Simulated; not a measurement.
# The band structure of CsI

CsI (space group Pm3̄m, No. 221), with a = 4.567 Å. These bands were computed with PBE (a plane-wave cutoff of 420 eV and 5 × 5 × 5 k-points). Dots are the computed points. Zero is the top of the valence band.

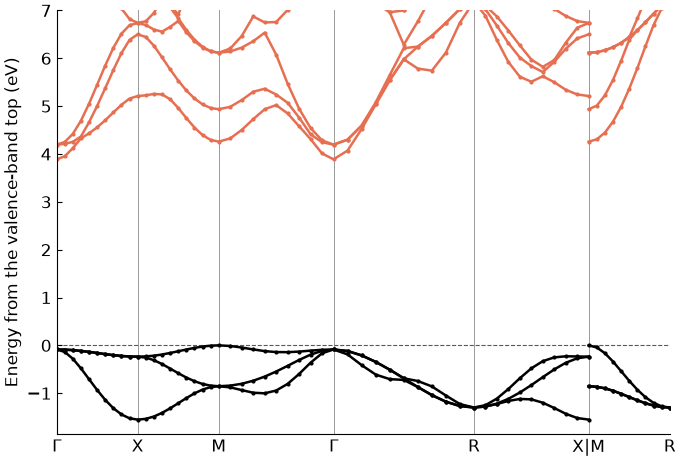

**Where on the path does the valence band peak?** At M.

**Where does the lowest empty state lie?** At Γ.

**Is the gap on this path direct, and how large is it?** Indirect, 3.89 eV; the smallest vertical gap is 3.98 eV.

Gaps from PBE tend to fall short of measured ones, often by a third or more. Spin–orbit coupling is left out; with I in the crystal it would split and shift some of these bands, gaps included.

Run time: 0.96 s on 4 threads of Arm Neoverse V2, shared host (SCF and bands, PBE, CsI, 2 atoms, k-mesh 5×5×5, cutoff 420 eV).
